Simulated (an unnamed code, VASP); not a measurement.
# Cross-check of SnTe between VASP and the unnamed code

Wanted: the spread between two codes on one cell, functional and k mesh. The cell comes out of the VASP series on this material, whose earlier steps may have relaxed, scaled or displaced it; both programs get it as it stands.

Main program and level: unnamed code; plane waves, with VASP 6.6.1 beside it; single point at PBE with D3(BJ), band structure at PBE with D3(BJ) and band structure at PBE with D3(BJ), spin-orbit coupling.

## (1) The structure

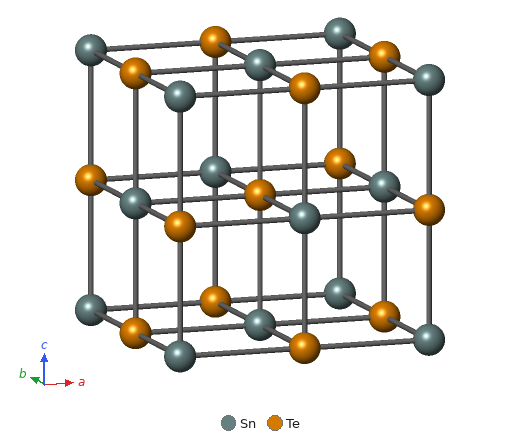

The cell as given, slightly off an axis (tin teal, tellurium orange). This picture shows the conventional cell, with its axes. Some periodic images of atoms are drawn too.

Structure file:

```cif
data_structure
_symmetry_space_group_name_H-M 'P 1'
_symmetry_Int_Tables_number 1
_cell_length_a 4.4560
_cell_length_b 4.4560
_cell_length_c 4.4560
_cell_angle_alpha 60.000
_cell_angle_beta 60.000
_cell_angle_gamma 60.000
_cell_volume 62.56
loop_
_atom_site_label
_atom_site_type_symbol
_atom_site_fract_x
_atom_site_fract_y
_atom_site_fract_z
_atom_site_occupancy
Sn1 Sn 0.00000 0.00000 0.00000 1
Te2 Te 0.50000 0.50000 0.50000 1
```

## (2) the unnamed code: single point, PBE with D3(BJ)

The unnamed code runs on its default PAW (the set named soft_2) files.

With cell and atoms fixed, the geometry can't cause a difference; cores, projectors, grids and the points listed under the comparison can.

File input.yaml:

```yaml
crystal:
  lattice:
    - [0.0, 3.15085, 3.15085]
    - [3.15085, 0.0, 3.15085]
    - [3.15085, 3.15085, 0.0]
  atoms:
    - { symbol: Sn, position: [0.0, 0.0, 0.0] }
    - { symbol: Te, position: [0.5, 0.5, 0.5] }
hamiltonian:
  xc: pbe
  pseudopotentials: { kind: paw }
  dispersion: d3bj
kpoints:
  mp_grid: { grid: [7, 7, 7] }
scf:
  occupations: { method: gaussian, width: 0.05 }
  n_extra_bands: 4
output:
  forces: true
  stress: true
  eigenvalues: true
```

Launch:

```
$ dft run input.yaml --threads 2 --pin off --max-ram 4608MiB --backend cpu --events-out ev --progress --plain --runs-dir out
```

Numbers of over 12 decimals in the logs are rounded to 6 here.

The program printed:

```text
scf.n_extra_bands = 4 over 15 filled bands (N_el = 30.0): the run solves 19 bands
Engine: dft, aarch64-unknown-linux-gnu
Pseudopotentials: kind: paw
Pseudopotential: Sn, paw, valence charge 14, recommended cutoff 420 eV (normal), Sn.paw
Pseudopotential: Te, paw, valence charge 16, recommended cutoff 420 eV (normal), Te.paw
Functional definition: PBE
  parameter kappa = 0.804
  parameter beta = 0.066725
  exchange = pbe_x(kappa = kappa, mu = beta*pi^2/3)
  correlation = pbe_c(beta = beta)
Crystal: 2 atoms, lattice volume = 62.562 Å³
Basis set: ecut = 420 eV, 1243 PW (Γ), exchange–correlation on 60×60×60 points (8 copies of the dense FFT grid, shifted against one another)
Bands: 19, of which v1, the nominal top of the filled ones, is band 15 counted from 1 (14 counted from 0)
Symmetry: 48 space group operations
Space group: Fm-3m (ITA 225), of the structure as read, at distance tolerance 4.0e-5 Å
k-points: 20 of 343
Non-local potential: Sn, projectors of the file, l = 0: 2, l = 1: 2, l = 2: 2, l = 3: 2
Non-local potential: Te, projectors of the file, l = 0: 2, l = 1: 2, l = 2: 2, l = 3: 2
PAW form: soft (Blöchl's): semilocal exchange-correlation on the pseudo side does not see the compensation charge
PAW one-centre angular grid: Sn, 590 points (default); XC on 64 Gauss nodes
PAW one-centre angular grid: Te, 590 points (default); XC on 64 Gauss nodes
Initial density: superposition of atomic densities (neutral atoms: chi_scale 0, normalization atom), corrected by the library's trained network
Initial wavefunctions: pseudopotential atomic-orbital guess
Functional: x = pbe(κ = 0.804, μ = 0.219515), c = pbe(β = 0.066725)
SCF iter   1: F=—  HF=-13005.532311 eV  |F-HF|=—  |Δ(HF+E_count)|=         —  Δρ=5.46e-4  dr2=1.32e-4  ethr=1.77e-3  ⟨swp⟩=6.1  Hψ=1976  notcnv=0
preconditioner: auto → none  [insulator: Δε(μ)=0.662 eV  Ē_g=8.672 eV  σ=0.050 eV  W_gap=1.00  n_scr=14 (ndim 8)  ℏωp=14.8 eV  f_vac=0.009  D(μ)=0.00/eV (n_scr^D=0)  ε∞_Penn≈3.9]
SCF iter   2: F=—  HF=-13005.530830 eV  |F-HF|=—  |Δ(HF+E_count)|=   1.48e-3  Δρ=3.78e-4  dr2=6.74e-5  ethr=4.40e-7  ⟨swp⟩=3.0  Hψ=995  notcnv=0
SCF iter   3: F=—  HF=-13005.530849 eV  |F-HF|=—  |Δ(HF+E_count)|=   1.92e-5  Δρ=1.56e-4  dr2=9.50e-6  ethr=2.25e-7  ⟨swp⟩=2.0  Hψ=580  notcnv=0
SCF iter   4: F=—  HF=-13005.530873 eV  |F-HF|=—  |Δ(HF+E_count)|=   2.36e-5  Δρ=4.98e-5  dr2=1.50e-6  ethr=3.17e-8  ⟨swp⟩=2.0  Hψ=680  notcnv=0
SCF iter   5: F=—  HF=-13005.530872 eV  |F-HF|=—  |Δ(HF+E_count)|=   6.73e-7  Δρ=2.22e-5  dr2=2.85e-7  ethr=5.00e-9  ⟨swp⟩=2.0  Hψ=662  notcnv=0
SCF iter   6: F=-13005.530872 eV  HF=-13005.530872 eV  |F-HF|=1.81e-8  |Δ(HF+E_count)|=   2.03e-7  Δρ=4.73e-6  dr2=1.22e-8  ethr=3.33e-10  ⟨swp⟩=6.0  Hψ=1750  notcnv=0
SCF 1 converged in 6 iterations: F = -13005.530872 eV  dr2 = 1.22e-8
  greatest PAW one-centre occupation: 0.998 electrons in one spin orbital (limit 2), on the Te atom at site 1 (counted from 0), in its partial waves of l = 2
SCF converged after 6 iterations
Free energy (F): -13005.530872 eV
Harris-Foulkes:  -13005.530872 eV  (|F-HF|=1.81e-8)
Internal energy: -13005.530872 eV  (E = F + TS)
E sigma→0 (E₀):  -13005.530872 eV
Fermi energy:    9.776693 eV
--- Per-component energies (eV) ---
  E_band       = -353.577149
  E_kinetic    = 366.172037
  E_local      = -2152.585797  (includes V_loc(G=0)·N_el)
  E_nonlocal   = -343.013038
  E_hartree    = 1353.590209
  E_xc         = -507.786482
  E_vxc        = -201.036337  (∫ρ·V_xc dr)
  E_paw        = -8795.615051  (= ΣΔE_a)
  E_vpaw       = -730.286594  (= ΣTr[D̂ρ^β])
  E_aug_tail   = -0.000158  (compensation charges beyond the density's cutoff)
  E_ewald      = -2925.490525
  E_disp       = -0.802065  (pairwise vdW)
  E_smearing   = -0.000000  (= −TS)
  E_closure    = 0.000000  (closes the sum)
  Σ components = -13005.530872   (vs F -13005.530872, Δ=0.00e0)
--- Forces (eV/Å), atoms counted from 1 ---
  atom   1  Sn    -0.00000000     0.00000000    -0.00000000
  atom   2  Te     0.00000000    -0.00000000     0.00000000
  max |Σ_I F_I| component: 3.35e-29 eV/Å
--- Stress (GPa, compression-positive) ---
        0.092638      -0.000000       0.000000
       -0.000000       0.092638       0.000000
        0.000000       0.000000       0.092638
  P = ⅓ Tr σ = 0.0926 GPa (0.926 kbar)
--- Band table (eV; the first three rows and the last of 20) ---
  k-point 0: bands = [... 11 lower, 5.0069, 7.5397, 7.5397, 7.5397, 13.0396, 13.0396, 13.0396, 14.4608]
  k-point 1: bands = [... 11 lower, 4.1235, 7.5703, 7.5703, 8.1482, 12.2046, 12.2046, 12.2435, 14.4118]
  k-point 2: bands = [... 11 lower, 2.6536, 7.6819, 7.6819, 8.8964, 10.9779, 10.9779, 11.0478, 15.1009]
  k-point 19: bands = [... 11 lower, 2.2044, 4.7363, 5.4549, 8.4591, 10.8807, 13.8196, 14.7298, 14.9626]
```

Wall time 1.9 s (2 threads of Arm Neoverse N1, shared host); peak memory 0.3 GiB.

In the SCF lines HF is the Harris–Foulkes energy and dr2 the Hartree energy of the density residual, in eV; the loop may stop once dr2 is under the threshold and the program's other checks hold. Hψ counts applications of the Hamiltonian.

The run ends at a pressure of 0.09 GPa.

## (3) VASP: single point, PBE with D3(BJ)

The same cell, functional, mesh and smearing now go to VASP, with its own data sets and cutoff.

Lines of VASP's logs that name or quote its potential files are left out.

File INCAR:

```
SYSTEM = SnTe
PREC = Accurate
ENCUT = 400
EDIFF = 1E-06
NELM = 100
ISMEAR = 0
SIGMA = 0.05
LREAL = .FALSE.
ALGO = Normal
GGA = PE
IVDW = 12
NBANDS = 16
LORBIT = 11
LWAVE = .FALSE.
LCHARG = .TRUE.
ISIF = 2
LELF = .TRUE.
LVHAR = .TRUE.
```

File POSCAR:

```
SnTe
1.0
    0.0000000000      3.1508500000      3.1508500000
    3.1508500000      0.0000000000      3.1508500000
    3.1508500000      3.1508500000      0.0000000000
Sn Te
1 1
Direct
    0.0000000000      0.0000000000      0.0000000000
    0.5000000000      0.5000000000      0.5000000000
```

File KPOINTS:

```
Automatic mesh
0
Gamma
7 7 7
0 0 0
```

Potentials, in the order of the species: Sn_d and Te (PBE family, release 64).

Launch:

```
$ mpirun -np 2 vasp_std
```

The program printed:

```text
[banner, memory and clock lines left out]
running    2 mpi-ranks, on    1 nodes
 distrk:  each k-point on    2 cores,    1 groups
 distr:  one band on    1 cores,    2 groups

 POSCAR found type information on POSCAR SnTe
 POSCAR found :  2 types and       2 ions
 LDA part: xc-table for (Slater+PW92), standard interpolation
 POSCAR, INCAR and KPOINTS ok, starting setup
 FFT: planning ... GRIDC
 FFT: planning ... GRID_SOFT
 FFT: planning ... GRID
 WAVECAR not read
 entering main loop
       N       E                     dE             d eps       ncg     rms          rms(c)
DAV:   1     0.115607260763E+03    0.11561E+03   -0.83258E+03   640   0.119E+03
DAV:   2     0.180631665509E+01   -0.11380E+03   -0.11193E+03   712   0.318E+02
DAV:   3    -0.735716649498E+01   -0.91635E+01   -0.91466E+01   816   0.827E+01
DAV:   4    -0.758624320039E+01   -0.22908E+00   -0.22904E+00   784   0.146E+01
DAV:   5    -0.759578504325E+01   -0.95418E-02   -0.95417E-02   912   0.266E+00    0.476E+00
DAV:   6    -0.754548102805E+01    0.50304E-01   -0.12375E-01   848   0.239E+00    0.301E+00
DAV:   7    -0.754693213816E+01   -0.14511E-02   -0.50651E-02   760   0.117E+00    0.773E-01
DAV:   8    -0.754704303173E+01   -0.11089E-03   -0.72445E-03   816   0.690E-01    0.179E-01
DAV:   9    -0.754718219091E+01   -0.13916E-03   -0.57368E-04   880   0.234E-01    0.297E-02
DAV:  10    -0.754717181273E+01    0.10378E-04   -0.86439E-05   808   0.823E-02    0.174E-02
DAV:  11    -0.754717645833E+01   -0.46456E-05   -0.42157E-05   824   0.526E-02    0.295E-02
DAV:  12    -0.754717635608E+01    0.10225E-06   -0.27028E-06   752   0.119E-02
   1 F= -.83490097E+01 E0= -.83490097E+01  d E =-.705433E-13
```

OUTCAR, selected parts (step 3):

```text
ion  position               nearest neighbor table
   1  0.000  0.000  0.000-   2 3.15   2 3.15   2 3.15   2 3.15   2 3.15   2 3.15
   2  0.500  0.500  0.500-   1 3.15   1 3.15   1 3.15   1 3.15   1 3.15   1 3.15

  LATTYP: Found a face centered cubic cell.
 ALAT       =     6.3017000000

 Subroutine GETGRP returns: Found 48 space group operations
 (whereof 48 operations were pure point group operations)

The static configuration has the point symmetry O_h .

 Found     20 irreducible k-points:

   k-points           NKPTS =     20   k-points in BZ     NKDIM =     20   number of bands    NBANDS=     16

   dimension x,y,z NGX =    30 NGY =   30 NGZ =   30
   dimension x,y,z NGXF=    60 NGYF=   60 NGZF=   60

   ENCUT  =  400.0 eV  29.40 Ry    5.42 a.u.   7.27  7.27  7.27*2*pi/ulx,y,z

   NELECT =      20.0000    total number of electrons

 k-points in reciprocal lattice and weights: Automatic mesh
   0.00000000  0.00000000  0.00000000       0.003
   0.14285714  0.00000000  0.00000000       0.023
   0.28571429  0.00000000  0.00000000       0.023
   0.42857143  0.00000000  0.00000000       0.023
   0.14285714  0.14285714  0.00000000       0.017
   0.28571429  0.14285714  0.00000000       0.070
   0.42857143  0.14285714  0.00000000       0.070
  -0.42857143  0.14285714  0.00000000       0.070
  -0.28571429  0.14285714  0.00000000       0.070
[...]
-0.42857143  0.42857143  0.14285714       0.070
  -0.28571429  0.42857143  0.14285714       0.070

 average (electrostatic) potential at core
       1-100.5838       2 -87.8161

 E-fermi :   6.9535

 k-point     1 :       0.0000    0.0000    0.0000
  band No.  band energies     occupation
    ...
      6      -5.8511      2.00000
      7       2.2784      2.00000
      8       4.8090      2.00000
      9       4.8090      2.00000
     10       4.8090      2.00000
     11      10.3074      0.00000
     12      10.3074      0.00000
     13      10.3074      0.00000
     14      11.7062      0.00000
     15      11.7062      0.00000
    ...

 k-point     2 :       0.1429    0.0000    0.0000
  band No.  band energies     occupation
    ...
      6      -5.6801      2.00000
      7       1.3941      2.00000
      8       4.8397      2.00000
      9       4.8397      2.00000
     10       5.4181      2.00000
     11       9.4701      0.00000
     12       9.4701      0.00000
     13       9.5101      0.00000
     14      11.6656      0.00000
     15      12.1220      0.00000
    ...

 k-point     3 :       0.2857    0.0000    0.0000
  band No.  band energies     occupation
    ...
      6      -5.2115      2.00000
      7      -0.0771      2.00000
      8       4.9516      2.00000
      9       4.9516      2.00000
     10       6.1658      2.00000
     11       8.2438      0.00000
     12       8.2438      0.00000
     13       8.3148      0.00000
     14      12.3583      0.00000
     15      13.2639      0.00000
    ...

 Edisp (eV)   -0.80183

  Total       0.00490     0.00490     0.00490    -0.00000    -0.00000     0.00000
  in kB       0.12561     0.12561     0.12561    -0.00000    -0.00000     0.00000
  external pressure =        0.13 kB  Pullay stress =        0.00 kB

  energy-cutoff  :      400.00
  volume of cell :       62.56
      direct lattice vectors                 reciprocal lattice vectors
     0.000000000  3.150850000  3.150850000    -0.158687338  0.158687338  0.158687338
     3.150850000  0.000000000  3.150850000     0.158687338 -0.158687338  0.158687338
     3.150850000  3.150850000  0.000000000     0.158687338  0.158687338 -0.158687338

 POSITION                                       TOTAL-FORCE (eV/Angst)
 -----------------------------------------------------------------------------------
      0.00000      0.00000      0.00000        -0.000000      0.000000      0.000000
      3.15085      3.15085      3.15085         0.000000     -0.000000     -0.000000
 -----------------------------------------------------------------------------------
    total drift:                               -0.000000      0.000000      0.000000

  FREE ENERGIE OF THE ION-ELECTRON SYSTEM (eV)
  ---------------------------------------------------
  free  energy   TOTEN  =        -8.3490096521 eV

  energy  without entropy=       -8.3490096521  energy(sigma->0) =       -8.34900965

 total charge
# of ion       s       p       d       tot
------------------------------------------
    1        1.368   0.739   9.985  12.091
    2        1.385   1.966   0.030   3.381
--------------------------------------------------
tot          2.752   2.705  10.015  15.472

[... 3 further parts left out ...]
```

The run ends at a pressure of 0.01 GPa.

## (4) Side by side

Known differences besides the PAW data sets themselves: the data sets hold 30 valence electrons in the unnamed code (default PAW (the set named soft_2) files) and 20 in VASP; the cutoff is 420 eV in the unnamed code and 400 eV in VASP; VASP leaves aspherical gradient terms in its spheres out (LASPH is not set), the unnamed code keeps them. Total energies have different zeros and are not compared.

The two programs side by side:

| quantity | unnamed code | VASP | difference |
| --- | --- | --- | --- |
| pressure (GPa) | 0.09 | 0.01 | +0.08 |
| gap on the k mesh (eV) | 0.662 | 0.662 | +0.001 |

The unnamed code's pressure holds a Pulay correction of 0.03 GPa; VASP's holds none.

## (5) VASP: band structure, PBE with D3(BJ)

Levels along a path test the potential and the projectors away from the mesh points.

File INCAR:

```
SYSTEM = SnTe
PREC = Accurate
ENCUT = 400
EDIFF = 1E-06
NELM = 100
ISMEAR = 0
SIGMA = 0.05
LREAL = .FALSE.
ALGO = Normal
GGA = PE
IVDW = 12
NBANDS = 22
LORBIT = 11
LWAVE = .FALSE.
LCHARG = .FALSE.
KPAR = 2
```

POSCAR is that of step 3.

KPOINTS is that of step 3.

File KPOINTS_OPT:

```
Line mode
16
Line-mode
Reciprocal
  0.00000000   0.00000000   0.00000000 GAMMA
  0.50000000   0.00000000   0.50000000 X

  0.50000000   0.00000000   0.50000000 X
  0.50000000   0.25000000   0.75000000 W

  0.50000000   0.25000000   0.75000000 W
  0.37500000   0.37500000   0.75000000 K

  0.37500000   0.37500000   0.75000000 K
  0.00000000   0.00000000   0.00000000 GAMMA

  0.00000000   0.00000000   0.00000000 GAMMA
  0.50000000   0.50000000   0.50000000 L

  0.50000000   0.50000000   0.50000000 L
  0.62500000   0.25000000   0.62500000 U

  0.62500000   0.25000000   0.62500000 U
  0.50000000   0.25000000   0.75000000 W

  0.50000000   0.25000000   0.75000000 W
  0.50000000   0.50000000   0.50000000 L

  0.50000000   0.50000000   0.50000000 L
  0.37500000   0.37500000   0.75000000 K

  0.62500000   0.25000000   0.62500000 U
  0.50000000   0.00000000   0.50000000 X
```

Launch:

```
$ mpirun -np 2 vasp_std
```

The program printed:

```text
[banner, memory and clock lines left out]
running    2 mpi-ranks, on    1 nodes
[...]
LDA part: xc-table for (Slater+PW92), standard interpolation
 POSCAR, INCAR and KPOINTS ok, starting setup
[...]
entering main loop
       N       E                     dE             d eps       ncg     rms          rms(c)
DAV:   1     0.130766537258E+03    0.13077E+03   -0.78080E+03   932   0.872E+02
DAV:   2     0.569624661960E+01   -0.12507E+03   -0.11951E+03   924   0.283E+02
DAV:   3    -0.719439938210E+01   -0.12891E+02   -0.12810E+02  1074   0.741E+01
DAV:   4    -0.758279190803E+01   -0.38839E+00   -0.38822E+00  1030   0.135E+01
[...]
DAV:  10    -0.754717355722E+01    0.81375E-06   -0.13685E-04  1052   0.804E-02    0.148E-02
DAV:  11    -0.754717628747E+01   -0.27303E-05   -0.25410E-05  1156   0.319E-02    0.159E-02
DAV:  12    -0.754717605274E+01    0.23472E-06   -0.97404E-07   780   0.539E-03
   1 F= -.83490093E+01 E0= -.83490093E+01  d E =-.131026E-15
 Start KPOINTS_OPT (optional k-point list driver)
k-point batch [1-20\160]
       N       E                     dE             ncg
DAV:   1     0.253901272974E+03   -0.63389E+04      944
DAV:   2    -0.241608438103E+04   -0.26700E+04      984
DAV:   3    -0.269656051854E+04   -0.28048E+03     1026
DAV:   4    -0.270480557813E+04   -0.82451E+01     1082
DAV:   5    -0.270508764108E+04   -0.28206E+00     1132
DAV:   6    -0.270509646702E+04   -0.88259E-02     1210
DAV:   7    -0.270509660914E+04   -0.14212E-03     1224
DAV:   8    -0.270509661115E+04   -0.20175E-05      976
DAV:   9    -0.270509661127E+04   -0.11918E-06      716
[...]
k-point batch [141-160\160]
       N       E                     dE             ncg
DAV:   1     0.607224743800E+02   -0.11241E+05      952
DAV:   2    -0.252262050786E+04   -0.25833E+04      936
DAV:   3    -0.279820240043E+04   -0.27558E+03     1070
DAV:   4    -0.280618756889E+04   -0.79852E+01     1128
DAV:   5    -0.280644380495E+04   -0.25624E+00     1096
DAV:   6    -0.280645081148E+04   -0.70065E-02     1186
DAV:   7    -0.280645111991E+04   -0.30843E-03     1236
DAV:   8    -0.280645112227E+04   -0.23567E-05      974
DAV:   9    -0.280645112234E+04   -0.73285E-07      706
```

OUTCAR, selected parts (step 5):

```text
 Edisp (eV)   -0.80183

  Total       0.02235     0.02235     0.02235    -0.00000    -0.00000     0.00000
  in kB       0.57244     0.57244     0.57244    -0.00000    -0.00000     0.00000
  external pressure =        0.57 kB  Pullay stress =        0.00 kB

 POSITION                                       TOTAL-FORCE (eV/Angst)
 -----------------------------------------------------------------------------------
      0.00000      0.00000      0.00000        -0.000000      0.000000     -0.000000
      3.15085      3.15085      3.15085         0.000000     -0.000000      0.000000
 -----------------------------------------------------------------------------------
    total drift:                               -0.000000      0.000000      0.000000

  FREE ENERGIE OF THE ION-ELECTRON SYSTEM (eV)
  ---------------------------------------------------
  free  energy   TOTEN  =        -8.3490093487 eV

  energy  without entropy=       -8.3490093487  energy(sigma->0) =       -8.34900935

[... 1 part as in an earlier step ...]

[... 2 further parts left out ...]
[key lines of the parts left out:]
E-fermi :   6.9840
```

The run ends at a pressure of 0.06 GPa.

(Part 1 of 2 ends here.)

[Lines on the potential files, build, host, timing and source positions are cut from VASP's logs without a mark.]

[Logs are printed without paths, hosts, clocks, repeated set-up lines and the standing remarks that a program may print on its own settings, such as how far it seeks lower states.]

[Hosts, paths, dates, database ids (printed as entryN), source tags and the programs' standing remarks are cut or masked in the printed files.]
